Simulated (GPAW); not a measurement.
# A GW run on RbCaH3 (Pm-3m) in GPAW, with inputs changed

A base run on RbCaH3 (Pm-3m), then changed inputs.

Calculated with GPAW 26.7.0; LDA and many-body steps on it, plane waves.

## (1) Set-up

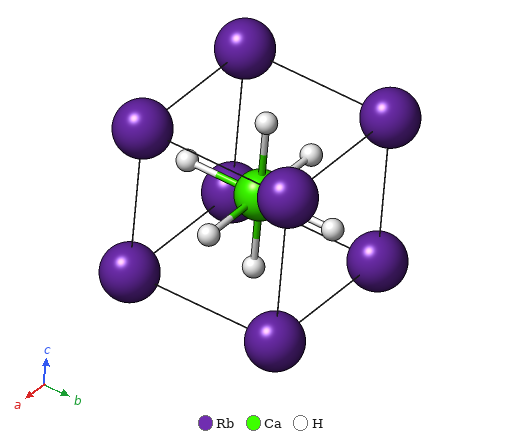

The starting structure, seen from a free direction (rubidium purple, calcium green, hydrogen white). Some periodic images of atoms are drawn too.

Structure file:

```
Rb Ca H
1.0
     4.54700    0.00000    0.00000
     0.00000    4.54700    0.00000
     0.00000    0.00000    4.54700
Rb Ca H
1 1 3
Direct
  0.00000 0.00000 0.00000
  0.50000 0.50000 0.50000
  0.00000 0.50000 0.50000
  0.50000 0.00000 0.50000
  0.50000 0.50000 0.00000
```

The cell and positions come from the Crystallography Open Database and are kept as given unless a step says otherwise.

## (2) Base

This step: GPAW 26.7.0; G0W0 on LDA, plane waves, PAW.

Now the one-shot GW correction: screening in the RPA, then the self-energy of the levels asked for.

run.py reads:

```python
import json
import numpy as np
from gpaw.mpi import world
from gpaw.response.g0w0 import G0W0

gw = G0W0('full.gpw',
    filename='gw',
    kpts=[0, 7],
    bands=(9, 13),
    ecut=39,
    nbands=51,
    integrate_gamma='WS',
    ppa=True)
gw.calculate()
res = {mode: {k: v for k, v in r.items() if k != 'sigma_eskwn'}
       for mode, r in gw.all_results.items()}

if world.rank == 0:
    with open('result.json', 'w') as f:
        json.dump(res, f, default=lambda x: x.tolist())
```

Run with:

```sh
mpirun -n 4 gpaw python run.py
```

Numbers of over 12 decimals in the logs are rounded to 6 here.

Output:

```text
Using integrator: PointIntegrator
FrequencyGridDescriptor(from 0.000+0.000j to 0.000+27.211j eV, 2 points)
Nonperiodic BCs:  [False False False]
Using integrator: PointIntegrator
FrequencyGridDescriptor(from 0.000+0.000j to 0.000+27.211j eV, 2 points)
Nonperiodic BCs:  [False False False]
  ___  _ _ _
 |   || | | |
 | | || | | |
 |__ ||_____|
 |___|

BZ k-points: Symmetries present (total): 48

  [... matrices ...]
64 k-points: 4 x 4 x 4 Monkhorst-Pack grid + [1/8,1/8,1/8]
10 k-points in the irreducible part of the Brillouin zone
       k-points in crystal coordinates                weights
   0:     0.00000000    0.00000000    0.00000000          1/64
   1:     0.25000000    0.00000000    0.00000000          6/64
   2:     0.25000000    0.25000000    0.00000000         12/64
   3:     0.25000000    0.25000000    0.25000000          8/64
   4:     0.50000000    0.00000000    0.00000000          3/64
   5:     0.50000000    0.25000000    0.00000000         12/64
   6:     0.50000000    0.25000000    0.25000000         12/64
   7:     0.50000000    0.50000000    0.00000000          3/64
   8:     0.50000000    0.50000000    0.25000000          6/64
   9:     0.50000000    0.50000000    0.50000000          1/64

Distributing spins, k-points and bands (1 x 2 x 4) over 4 processes
Number of blocks: 1

Quasi particle states:
k-points (IBZ indices): [0, 7]
Band range: (9, 13)
  [... matrices ...]
Computational parameters:
Plane wave cut-off: 39 eV
Number of bands: 51
Coulomb cutoff: None
Broadening: 0.1 eV

fxc modes: GW
Kernel: RPA
Using Godby-Needs plasmon-pole approximation:
  Fitting energy: i*E0, E0 = 1.000 Hartree
Summing all q:

Calculating screened Coulomb potential
No Coulomb truncation
FrequencyGridDescriptor(from 0.000+0.000j to 0.000+27.211j eV, 2 points)
Removing empty qpoint cache files...

Calculating chi0 body with:
    Ground state adapter containing:
    Number of spins: 1
    Number of kpoints: 64
    Number of irreducible kpoints: 10
    Number of completely occupied states: 11
    Number of partially occupied states: 11
    Occupied states memory: 3.303726 M / cpu

    Linear response parametrization:
    q_c: [0.0, 0.0, 0.0]
    Number of frequency points: 2
    Planewave cutoff: 39.0
    Number of bands: 51
    Number of planewaves: 57
    Broadening (eta): 1e-06
    comm.size: 4
    kncomm.size: 4
    blockcomm.size: 1

    Memory estimate of potentially large arrays:
        chi0_wGG: 0.099152 M / cpu
Integrating chi0 body.

Symmetries of q_c:
    Direct symmetries (Uq -> q): 48
    Indirect symmetries (TUq -> q): 0
In total 48 allowed symmetries.

  [... matrices ...]
10 groups of equivalent kpoints. 84.375% reduction.

Integral kind: response function
Integrating chi0 head and wings.

Symmetries of q_c:
    Direct symmetries (Uq -> q): 48
    Indirect symmetries (TUq -> q): 0
In total 48 allowed symmetries.

  [... matrices ...]
10 groups of equivalent kpoints. 84.375% reduction.

Integral kind: response function wings

Calculating chi0 body with:
    Ground state adapter containing:
    Number of spins: 1
    Number of kpoints: 64
    Number of irreducible kpoints: 10
    Number of completely occupied states: 11
    Number of partially occupied states: 11
    Occupied states memory: 3.303726 M / cpu

[... the further q-points ...]

Results:
f:      Occupation numbers
eps:     KS-eigenvalues [eV]
vxc:     KS vxc [eV]
exx:     Exact exchange [eV]
sigma:   Self-energies [eV]
dsigma:  Self-energy derivatives
Z:       Renormalization factors
qp:      QP-energies [eV]

k-point 0 (0): (0.000, 0.000, 0.000)                GW
band       f     eps     vxc     exx   sigma  dsigma       Z      qp
                                                                   GW
   9   1.000  -0.024 -10.814 -14.186   2.239  -0.263   0.792  -0.921
  10   1.000  -0.024 -10.814 -14.186   2.239  -0.263   0.792  -0.921
  11   0.000   6.217 -14.416  -6.720  -4.066  -0.254   0.797   9.111
  12   0.000   6.217 -14.416  -6.720  -4.066  -0.254   0.797   9.110

k-point 1 (7): (0.500, 0.500, 0.000)                GW
band       f     eps     vxc     exx   sigma  dsigma       Z      qp
                                                                   GW
   9   1.000   0.318 -11.053 -14.636   2.208  -0.250   0.800  -0.781
  10   1.000   0.318 -11.053 -14.636   2.208  -0.250   0.800  -0.781
  11   0.000   3.268  -9.274  -4.402  -3.076  -0.191   0.840   4.776
  12   0.000   5.164 -11.934  -5.466  -3.633  -0.221   0.819   7.485
```

Elapsed: 25 s, on 4 MPI ranks of Arm Neoverse V1, shared host; peak memory 1.4 GiB; 98 s of CPU time.

Numbers from this step:

| Property | Result |
| --- | --- |
| G0W0 gap on the points computed | 5.557 eV |
| least direct G0W0 gap on the computed points | 5.557 eV |
| Z at the valence top | 0.7998 |
| Z at the conduction bottom | 0.8395 |
| starting gap on the mesh | 2.949 eV |
| k of the valence top | 0.5, 0.5, 0 |
| k of the conduction bottom | 0.5, 0.5, 0 |

The gap on the mesh goes from 2.95 eV to 5.56 eV, a correction of +2.61 eV.

## (3) Point outside the list

run.py, as its differences from that of step 2:

```diff
@@ -7,6 +7,6 @@
     filename='gw',
-    kpts=[0, 7],
+    kpts=[15],
     bands=(9, 13),
-    ecut=39,
-    nbands=51,
+    ecut=52,
+    nbands=80,
     integrate_gamma='WS',
```

Run with:

```sh
mpirun -n 4 gpaw python run.py
```

Output:

```text
Using integrator: PointIntegrator
FrequencyGridDescriptor(from 0.000+0.000j to 0.000+27.211j eV, 2 points)
Nonperiodic BCs:  [False False False]
Using integrator: PointIntegrator
FrequencyGridDescriptor(from 0.000+0.000j to 0.000+27.211j eV, 2 points)
Nonperiodic BCs:  [False False False]
  ___  _ _ _
 |   || | | |
 | | || | | |
 |__ ||_____|
 |___|

--- the script ended with ---
IndexError: index 15 is out of bounds for axis 0 with size 10
```

It took 13 s on 4 MPI ranks; peak memory 0.58 GiB.

The run stopped with an error after 13 s.

The program's words: IndexError: index 15 is out of bounds for axis 0 with size 10

The fault put into this input: point outside the list.

## (4) The runs together

Times are wall times on 4 MPI ranks of Arm Neoverse V1, shared host, good to a factor of about two.

| run | mesh | bands | screening cutoff (eV) | DFT gap (eV) | gap on the mesh (eV) | direct (eV) | time |
| --- | --- | --- | --- | --- | --- | --- | --- |
| base | 4×4×4 | 51 | 39 | 2.949 | 5.557 | 5.557 | 25 s |

## (5) Results

```json
{
  "base": "5.557 eV",
  "known limits": "not at the basis limit; no spin-orbit coupling"
}
```

**Reading.** Bands and cutoff are finite, so the gap is not at the basis limit. The miss can reach some tenths of an eV and take either sign; the mesh is an error of its own. These stock PAW sets were not made for GW. In the G0W0 run levels were corrected at 2 k points alone, so a gap called «on the mesh» is the least over those, and an edge elsewhere would be missed. Mesh or cutoff lie under what a gap needs, so these runs test behaviour and cost; their gaps are not to be quoted. This is the ideal cubic cell; many perovskites, halides above all, are cubic only on average, and local tilts or off-centring can widen the gap. The many-body steps are scalar-relativistic: spin-orbit coupling is not in them.

[Paths, hosts, dates, memory and timing lines, banners, echoed tables and standing remarks are left out of the program output.]

[Logs are printed without paths, hosts, clocks, repeated set-up lines and the standing remarks that a program may print on its own settings, such as how far it seeks lower states.]

[Runs of the session that timed out or met a known fault of the program may be left out.]

[Hosts, paths, dates, database ids (printed as entryN), source tags and the programs' standing remarks are cut or masked in the printed files.]
